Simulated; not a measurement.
# V_I in NaI (Fm-3m): charge-transition levels and formation energies

Charge states of V_I in NaI (Fm-3m), set against the band edges. Model: a cell of 54 host atoms with 1 I taken out.

Program: an electronic-structure code. Level of theory: place-levels on PBEsol runs: charge-transition levels and formation energies with image-charge correction and potential alignment at the atomic sites; PAW set soft_1. Results are calculated unless marked as measured.

**1. The starting structure**

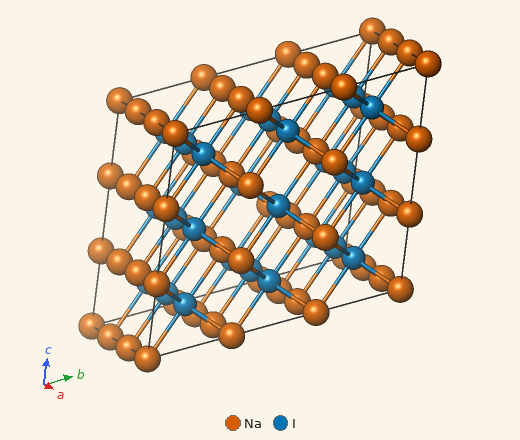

The cell as given, slightly off an axis (sodium orange, iodine blue). Bonds to atoms that aren't drawn are left out. Some periodic images of atoms are drawn too.

The cell holds 53 atoms: 27 Na and 26 I. Cell: a = 13.582 Å, b = 13.582 Å, c = 13.582 Å, α = 60.0°, β = 60.0°, γ = 60.0°. It derives from NaI (space group Fm-3m). Nearest the centre at fractional (0.500, 0.500, 0.500): Na46 at 3.20 Å, Na50 at 3.20 Å, Na34 at 3.20 Å, Na28 at 3.20 Å, Na44 at 3.20 Å, Na32 at 3.20 Å, I26 at 4.53 Å, I24 at 4.53 Å.

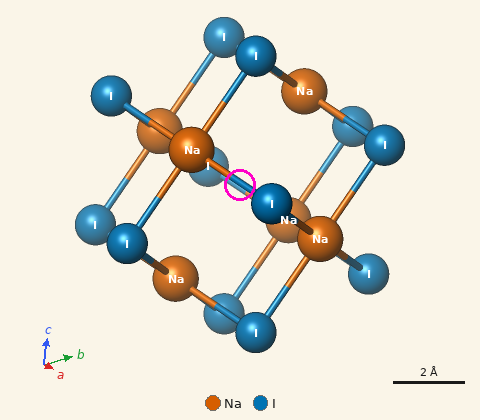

The atoms within 5 Å of the centre. A ring marks the centre wherever it is empty.

Structure file:

```xyz
53
Lattice="0.0000 9.6039 9.6039 9.6039 0.0000 9.6039 9.6039 9.6039 0.0000" Properties=species:S:1:pos:R:3 pbc="T T T"
Na    0.0000    0.0000    0.0000
I     3.2013    3.2013    3.2013
Na    3.2013    3.2013    0.0000
I     6.4026    6.4026    3.2013
Na    6.4026    6.4026    0.0000
I     9.6039    9.6039    3.2013
Na    3.2013    0.0000    3.2013
I     6.4026    3.2013    6.4026
Na    6.4026    3.2013    3.2013
I     9.6039    6.4026    6.4026
Na    9.6039    6.4026    3.2013
I    12.8052    9.6039    6.4026
Na    6.4026    0.0000    6.4026
I     9.6039    3.2013    9.6039
Na    9.6039    3.2013    6.4026
I    12.8052    6.4026    9.6039
Na   12.8052    6.4026    6.4026
I    16.0065    9.6039    9.6039
Na    0.0000    3.2013    3.2013
I     3.2013    6.4026    6.4026
Na    3.2013    6.4026    3.2013
I     6.4026    9.6039    6.4026
Na    6.4026    9.6039    3.2013
I     9.6039   12.8052    6.4026
Na    3.2013    3.2013    6.4026
I     6.4026    6.4026    9.6039
Na    6.4026    6.4026    6.4026
Na    9.6039    9.6039    6.4026
I    12.8052   12.8052    9.6039
Na    6.4026    3.2013    9.6039
I     9.6039    6.4026   12.8052
Na    9.6039    6.4026    9.6039
I    12.8052    9.6039   12.8052
Na   12.8052    9.6039    9.6039
I    16.0065   12.8052   12.8052
Na    0.0000    6.4026    6.4026
I     3.2013    9.6039    9.6039
Na    3.2013    9.6039    6.4026
I     6.4026   12.8052    9.6039
Na    6.4026   12.8052    6.4026
I     9.6039   16.0065    9.6039
Na    3.2013    6.4026    9.6039
I     6.4026    9.6039   12.8052
Na    6.4026    9.6039    9.6039
I     9.6039   12.8052   12.8052
Na    9.6039   12.8052    9.6039
I    12.8052   16.0065   12.8052
Na    6.4026    6.4026   12.8052
I     9.6039    9.6039   16.0065
Na    9.6039    9.6039   12.8052
I    12.8052   12.8052   16.0065
Na   12.8052   12.8052   12.8052
I    16.0065   16.0065   16.0065
```

Known beforehand: the electronic dielectric constant, 3.48, and the static one, 7.34, from a response run on this crystal (DFPT, PBEsol) at that run's own cell.

The cell's shortest repeat is 13.6 Å.

**2. Charge states**

A transition level is the Fermi level at which two charge states cost the same, so each charge needs its own total energy, at its own relaxed structure.

Each atom starts 0.05 Å or so off its site in a random direction: a symmetric start keeps its symmetry, and would miss off-centre moves and Jahn–Teller distortions. Forces are taken at one point at (¼, ¼, ¼). The cell holds 1 electron more than the neutral one, with a uniform background that keeps it neutral on the whole.

The sampling was tested on the host first: at the k-points planned (1x1x1 shifted 0.25 0.25 0.25) its energy lies 0.013 eV an atom from the dense-mesh value, under the bound of 0.02 eV set for this test; that bounds the host's error, not the defect's.

One state's input; the others differ in charge, spin, start and seed, and in occupations where the table says so.

The input, qm1.relax/input.yaml:

```yaml
crystal:
  lattice:
    - [0.0, 3.20130261, 3.20130261]
    - [3.20130261, 0.0, 3.20130261]
    - [3.20130261, 3.20130261, 0.0]
  atoms:
    - { symbol: Na, position: [0.0, 0.0, 0.0] }
    - { symbol: I, position: [0.5, 0.5, 0.5] }
  supercell: [3, 3, 3]
  defects: [{ vacancy: 27 }]
total_charge: -1
basis:
  ecutwfc: 420
  xc_grid: 2
hamiltonian:
  xc: pbesol
  pseudopotentials: { kind: paw, paw: { folder: soft_1 }, xc_functional: pbe }
kpoints:
  mp_grid: { grid: [1, 1, 1], shift: [0.25, 0.25, 0.25] }
scf:
  occupations: { method: fixed }
  max_iter: 60
output:
  forces: true
  charged_corrections: { epsilon: 3.48, static_epsilon: 7.34 }
relax:
  f_tol: 0.02
  max_steps: 80
  random_displacement: { amplitude: 0.05, seed: 3542 }
checkpoint:
  write: "../qm1.relax.run"
  compress: false
  write_wavefunctions: true
  write_every: 100000
```

Launch:

```console
dft run input.yaml --threads 4 --pin off --max-ram 15073MiB --backend cpu --events-out ev --progress --plain --runs-dir out
```

Defect states can disperse in a cell of this size, so the energy is taken again at a 2×2×2 shifted mesh, on the relaxed structure.

The run of this state that the levels use, under PBEsol:

The input, qm1.point/input.yaml:

```yaml
crystal:
  checkpoint: "../qm1.relax.run"
  host: checkpoint
total_charge: -1
basis:
  ecutwfc: 420
  xc_grid: 2
hamiltonian:
  xc: pbesol
  pseudopotentials: { kind: paw, paw: { folder: soft_1 }, xc_functional: pbe }
kpoints:
  mp_grid: { grid: [2, 2, 2], shift: [0.5, 0.5, 0.5] }
scf:
  occupations: { method: fermi_dirac, width: 0.01 }
  max_iter: 60
output:
  forces: true
  eigenvalues: true
  charged_corrections:
    epsilon: 3.48
    static_epsilon: 7.34
    defect_position: [0.5, 0.5, 0.5]
  eigenstates: { localisation: true }
  populations: true
  band_densities: [{ bands: [v1, v1] }, { bands: [c1, c1] }]
  write_density: true
  write_potential: true
  volumetric_format: npy
checkpoint:
  read: "../qm1.relax.run"
  write: "../qm1.point.run"
  compress: false
  write_wavefunctions: false
  write_every: 100000
```

Relaxations under PBEsol at one point at (¼, ¼, ¼); times on 4 threads of Arm Neoverse V1, shared host:

```csv
charge,moment (μB),occupations,outcome,steps,largest displacement against the far atoms (Å),time
−1,0,fixed,converged,5,0.45,3.1 min
0,1,fixed,converged,3,0.05,4.3 min
+1,0,fixed,converged,4,0.26,2.8 min
```

Single points under PBEsol at a 2×2×2 shifted mesh; times on 4 threads of Arm Neoverse V1, shared host:

```csv
charge,moment (μB),occupations,outcome,time
−1,0,fermi-dirac,converged,4.8 min
0,1,fermi-dirac,converged,12 min
+1,0,fermi-dirac,converged,4.5 min
```

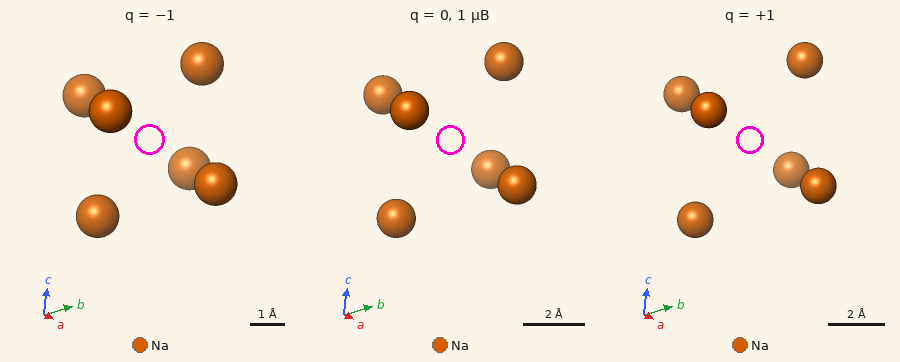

The structures near the centre after relaxation with PBEsol, by charge. A ring marks the centre wherever it is empty. Bonds to atoms that aren't drawn are left out.

Distances (Å) from the ideal centre to the nearest atoms after relaxation with PBEsol:

```csv
charge,moment (μB),1.,2.,3.,4.,5.,6.
−1,0,Na 2.75,Na 2.76,Na 2.77,Na 2.77,Na 2.78,Na 2.78
0,1,Na 3.15,Na 3.16,Na 3.16,Na 3.16,Na 3.17,Na 3.17
+1,0,Na 3.46,Na 3.46,Na 3.46,Na 3.46,Na 3.47,Na 3.47
```

**3. Placing the levels, PBEsol**

A charged cell interacts with its images and the background, and its potential has another zero than the host's. place-levels removes the first by a point-charge model, screened by the static dielectric constant since the ions have relaxed around the charge, and the second by comparing potentials at atoms far from the defect.

The host is a run of the defect-free crystal in the same cutoffs, grids and k-points, so that basis and sampling errors cancel in part in the differences. The host is run in a cell of 2 atoms on a matching mesh. Its band edges are searched through the zone by a band path, so the gap is smaller than, or equal to, that on the mesh. Chemical potentials are energies per atom of I (solid I2 (Cmce)), run with the same functional and cutoff.

The input, levels.point.yaml:

```yaml
host:
  run: host.point.run
states: [qm1.point.run, q0_M1.point.run, qp1.point.run]
geometry_from:
  qm1.point.run: qm1.relax.run
  q0_M1.point.run: q0_M1.relax.run
  qp1.point.run: qp1.relax.run
chemical_potentials:
  I:
    energy: -7432.38568
    dataset: "<sha256 of the dataset>"
epsilon: 3.48
static_epsilon: 7.34
vertical:
  - { from: qm1.point.run, to: qm1.point_neutral.run }
  - { from: qp1.point.run, to: qp1.point_neutral.run }
```

Launch:

```console
dft place-levels levels.point.yaml -- --threads 4 --pin off --max-ram 15073MiB
```

Numbers of over 12 decimals in the logs are rounded to 6 here.

Output:

```text
[... repeated set-up lines and file paths are left out, and long positions are rounded to six places ...]
(+1/0) 3.120 eV above the valence edge, 0.475 eV under the conduction edge
(0/-1) 3.514 eV above the valence edge, 0.081 eV under the conduction edge
formation energy of charge +1: +0.201 eV with the Fermi level at the valence edge
formation energy of charge 0: +3.321 eV with the Fermi level at the valence edge
formation energy of charge -1: +6.835 eV with the Fermi level at the valence edge
vertical -1 to 0: no energy, since no alignment is typed
  the change from vertical[0].from (qm1.point.run) to vertical[0].to (qm1.point_neutral.run): by its potential at epsilon 3.48 it stands at 0.500 0.500 0.500, with an rms radius of about 1.8 Å (1.0 1.0 1.0 Å across the planes of the cell's vectors); [...]
vertical +1 to 0: no energy, since no alignment is typed
  the change from vertical[1].from (qp1.point.run) to vertical[1].to (qp1.point_neutral.run): by its potential at epsilon 3.48 it stands at 0.500 0.499 0.500, with an rms radius of about 2.1 Å (1.2 1.2 1.2 Å across the planes of the cell's vectors); [...]
  edges by pbesol, gap 3.595 eV; the host is sampled to repeats of 27.16 Å
  the defect's cells are sampled to repeats of 27.16 Å, like sampling
  charge +1: -233161.7172 eV with its correction of -0.012 eV, at epsilon 7.34, aligned at sites: -0.2464 eV, mean over 21 atomic sites at or beyond 6.79 Å from the defect at [0.5000, 0.5000, 0.5000], with -0.000000 for the charge's moments and without [...]
  charge 0: +0.000 eV for its dipole among its images, +0.000 omitted
  charge -1: -233148.5584 eV with its correction of +0.446 eV, at epsilon 7.34, aligned at sites: -0.2114 eV, mean over 21 atomic sites at or beyond 6.79 Å from the defect at [0.5000, 0.5000, 0.5000], with -0.000000 for the charge's moments and without [...]
  of states[2] (qp1.point.run): its alignment with the host at atomic sites is doubtful: the cell is too small to show whether the defect's potential has decayed: take a larger one
  of states[1] (q0_M1.point.run): its alignment with the host at atomic sites is doubtful: the cell is too small to show whether the defect's potential has decayed: take a larger one
  of states[0] (qm1.point.run): its alignment with the host at atomic sites is doubtful: the cell is too small to show whether the defect's potential has decayed: take a larger one
  of vertical[1].to (qp1.point_neutral.run): its moments are held at its close (magnetization.spin_locking), by a field of 0.055 eV a Bohr magneton, and its energy and levels are of the state that this holds: a run that lets them go can end lower
```

Elapsed: 0.34 s, on 4 threads of Arm Neoverse V1, shared host.

Under PBEsol the gap is 3.59 eV, (+1/0) 3.12, (0/−1) 3.51 eV.

Levels between the charges placed, in eV above the valence top:

```csv
,gap (eV),(+1/0),(0/−1)
PBEsol,3.59,3.12,3.51
```

Corrections by state:

```csv
charge,moment (μB),image terms and alignment (eV),band filling (eV),ε used,"over the lowest of its charge, as the program ranks them, band filling apart (eV)"
+1,0.0,-0.012,-,7.34,0.000
0,1.0,0.000,-,-,0.000
−1,0.0,0.446,-,7.34,0.000
```

The charged structures listed were also run neutral, and place-levels reads from each pair, by the potential or the spins, how wide the charge is by which they differ; that can be the carrier of either run.

```csv
charge,rms radius (Å),spread where it is widest against the cell (Å),wide from (Å),reading
+1,2.1,1.19,1.92,narrow
−1,1.8,1.01,1.92,narrow
```

The neutral runs of these pairs need not share the spin of the lowest neutral state, and very wide values only mean spread over the cell.

From the program's caveats on the states, each cut to its opening words:

- charge +1, 0 (1 μB), −1: its alignment with the host at atomic sites is doubtful: the cell is too small to show whether the defect's potential has decayed: take a larger one

The host's formation energy from the elements is -1.263 eV per atom; it sets how far the chemical potentials can move.

Limit set by the element alone; other compounds of these elements are not counted. Chemical potentials from the elements' reference states: I 0.00 eV, Na -2.53 eV. Formation energy by charge state (I-rich; gap 3.59 eV):

```csv
charge,at valence top (eV),at conduction bottom (eV),correction included (eV)
+1,0.20,3.80,-0.01
0,3.32,3.32,0.00
−1,6.83,3.24,0.45
```

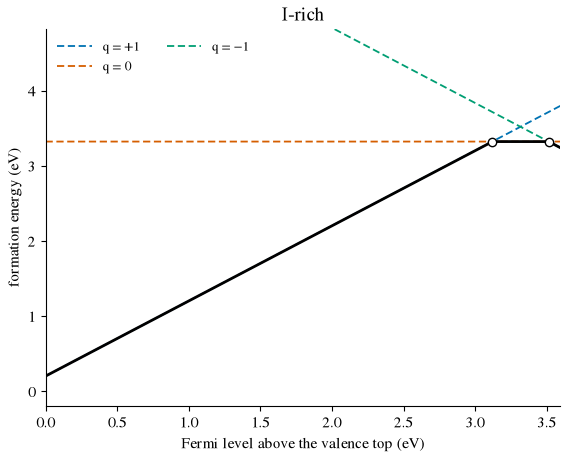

Formation energy against Fermi level; the thick line follows the lowest charge state and circles mark the transition levels.

Limit set by the element alone; other compounds of these elements are not counted. Chemical potentials from the elements' reference states: Na 0.00 eV, I -2.53 eV. Formation energies (Na-rich), with the Fermi level at the valence top and at the conduction bottom (gap 3.59 eV):

```csv
charge,at valence top (eV),at conduction bottom (eV),correction included (eV)
+1,-2.32,1.27,-0.01
0,0.80,0.80,0.00
−1,4.31,0.71,0.45
```

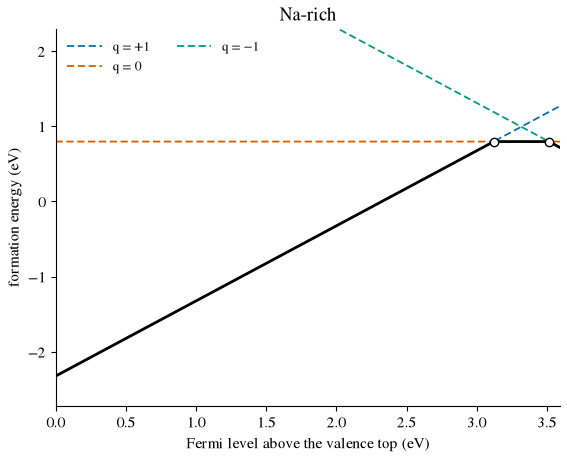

Formation energy against Fermi level; the thick line follows the lowest charge state and circles mark the transition levels.

**4. Effect of the sampling**

The relaxations' own energies give the levels at their sampling, for comparison.

The input, levels.relax_mesh.yaml:

```yaml
host:
  run: host.relax.run
states: [qm1.relax.run, q0_M1.relax.run, qp1.relax.run]
chemical_potentials:
  I:
    energy: -7432.38568
    dataset: "<sha256 of the dataset>"
```

Launch:

```console
dft place-levels levels.relax_mesh.yaml -- --threads 4 --pin off --max-ram 15073MiB
```

Output:

```text
(+1/0) 2.978 eV above the valence edge, 0.609 eV under the conduction edge
(0/-1) 3.359 eV above the valence edge, 0.229 eV under the conduction edge
formation energy of charge +1: +0.148 eV with the Fermi level at the valence edge
formation energy of charge 0: +3.127 eV with the Fermi level at the valence edge
formation energy of charge -1: +6.485 eV with the Fermi level at the valence edge
  edges by pbesol, gap 3.588 eV; the host is sampled to repeats of 13.58 Å
[... the lines on each state left out ...]
```

Run time: 0.12 s. Hardware: 4 threads.

Levels between neighbouring charges, in eV above the valence top:

```csv
,gap (eV),(+1/0),(0/−1)
"one point at (¼, ¼, ¼)",3.59,2.98,3.36
a 2×2×2 shifted mesh,3.59,3.12,3.51
```

Going from one point at (¼, ¼, ¼) to a 2×2×2 shifted mesh moves the levels that carry no band-filling term by up to 0.15 eV and formation energies against the elements by up to 0.35 eV.

**5. place-levels, r2SCAN**

r2SCAN on the same structure is run to see how far the result rests on the functional, though not on the errors that semilocal functionals share; the sampling changes too, to one point at (¼, ¼, ¼), so differences hold both changes.

The input, qm1.r2scan/input.yaml:

```yaml
crystal:
  checkpoint: "../qm1.relax.run"
  host: checkpoint
total_charge: -1
basis:
  ecutwfc: 500
  xc_grid: 2
hamiltonian:
  xc: r2scan
  pseudopotentials: { kind: paw, paw: { folder: soft_1 } }
kpoints:
  mp_grid: { grid: [1, 1, 1], shift: [0.25, 0.25, 0.25] }
scf:
  occupations: { method: fermi_dirac, width: 0.01 }
  max_iter: 60
output:
  forces: true
  eigenvalues: true
  charged_corrections:
    epsilon: 3.48
    static_epsilon: 7.34
    defect_position: [0.5, 0.5, 0.5]
  eigenstates: { localisation: true }
  populations: true
  band_densities: [{ bands: [v1, v1] }, { bands: [c1, c1] }]
  write_density: true
  write_potential: true
  volumetric_format: npy
  elf: true
checkpoint:
  write: "../qm1.r2scan.run"
  compress: false
  write_wavefunctions: false
  write_every: 100000
```

The job ended after 2.1 min (4 threads; peak memory 4.9 GiB; 8.4 min of CPU time).

The input, levels.r2scan.yaml:

```yaml
host:
  run: host.r2scan.run
  levels_from: { run: edges.r2scan.run }
states: [qm1.r2scan.run, q0_M1.r2scan.run, qp1.r2scan.run]
geometry_from:
  qm1.r2scan.run: qm1.relax.run
  q0_M1.r2scan.run: q0_M1.relax.run
  qp1.r2scan.run: qp1.relax.run
chemical_potentials:
  I:
    energy: -7528.116164
    dataset: "<sha256 of the dataset>"
```

Launch:

```console
dft place-levels levels.r2scan.yaml -- --threads 4 --pin off --max-ram 15073MiB
```

Output:

```text
(+1/0) 3.350 eV above the valence edge, 1.181 eV under the conduction edge
(0/-1) 3.926 eV above the valence edge, 0.605 eV under the conduction edge
formation energy of charge +1: +0.273 eV with the Fermi level at the valence edge
formation energy of charge 0: +3.623 eV with the Fermi level at the valence edge
formation energy of charge -1: +7.549 eV with the Fermi level at the valence edge
  edges by r2scan of host.levels_from (edges.r2scan.run), its mesh sampled to repeats of 36.22 Å (the valence edge +0.011 eV and the conduction edge -0.259 eV from those of the host's own run), gap 4.531 eV; the host is sampled to repeats of 13.58 Å
[... the lines on each state left out ...]
```

It took 0.23 s on 4 threads.

Under r2SCAN the gap is 4.53 eV, (+1/0) 3.35, (0/−1) 3.93 eV.

**6. Side by side**

Levels between neighbouring charges, in eV above each run's own valence top:

```csv
,gap (eV),(+1/0),(0/−1),CPU time a state at this stage (restarts are quicker than cold starts)
"PBEsol, 2×2×2 shifted mesh",3.59,3.12,3.51,26 min
"r2SCAN on PBEsol structures, (¼, ¼, ¼)",4.53,3.35,3.93,13 min
```

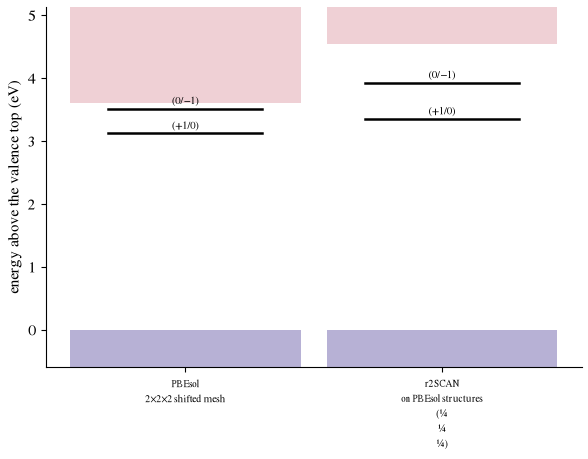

Levels between stable charges at each rung, each against its own band edges (shaded).

**7. What came out**

```json
{
 "gap of the host": "3.59 eV (PBEsol)",
 "level (plus 1/0)": "3.12 eV above the valence top",
 "level (0/minus 1)": "3.51 eV above the valence top",
 "lowest of the charges placed, just above the valence top (0.02 eV)": "+1",
 "lowest of the charges placed, just below the conduction bottom (0.02 eV)": "−1",
 "lowest formation energy at mid-gap of the charges run, I-rich": "2.00 eV",
 "lowest formation energy at mid-gap of the charges run, Na-rich": "-0.53 eV"
}
```

**Reading.** Of the charges placed (−1, 0 and +1), the lowest changes at 3.12 eV (+1/0) and 3.51 eV (0/−1) above the valence top, in a gap of 3.59 eV. (0/−1) lies nearer to a band edge than the share of the finite-size correction in it (0.45 eV), and that correction holds for a localised charge alone. (0/−1) lies 0.08 eV from a band edge, less than the doubt on such levels. Charges above +1 and below −1 were not placed, so these runs say nothing of levels that involve them. States placed: +1 at 0 μB; 0 at 1 μB; −1 at 0 μB. Other spin states or structures, where not listed, weren't placed. Going from one point at (¼, ¼, ¼) to a 2×2×2 shifted mesh moves the levels that carry no band-filling term by up to 0.15 eV and formation energies against the elements by up to 0.35 eV. The program doubts the alignment of potentials for at least one state, a sign that the cell is small. What this leaves open: PBEsol makes the gap too small and tends to spread out bound carriers; spin–orbit coupling, which can matter with heavy atoms, is left out.

[Logs are printed without paths, hosts, clocks, repeated set-up lines and the standing remarks that a program may print on its own settings, such as how far it seeks lower states.]

[Hosts, paths, dates, database ids (printed as entryN), source tags and the programs' standing remarks are cut or masked in the printed files.]

[Where a table of states has a column of steps, it counts the stored structures, which are thinned; the runs took as many ionic steps or more.]

[A defect's name tells the site on which it was built; relaxed atoms can leave that site.]

[For some hosts the program warned that the k-mesh of the response run may be too coarse for force constants and the static dielectric constant; such warnings are not shown here.]
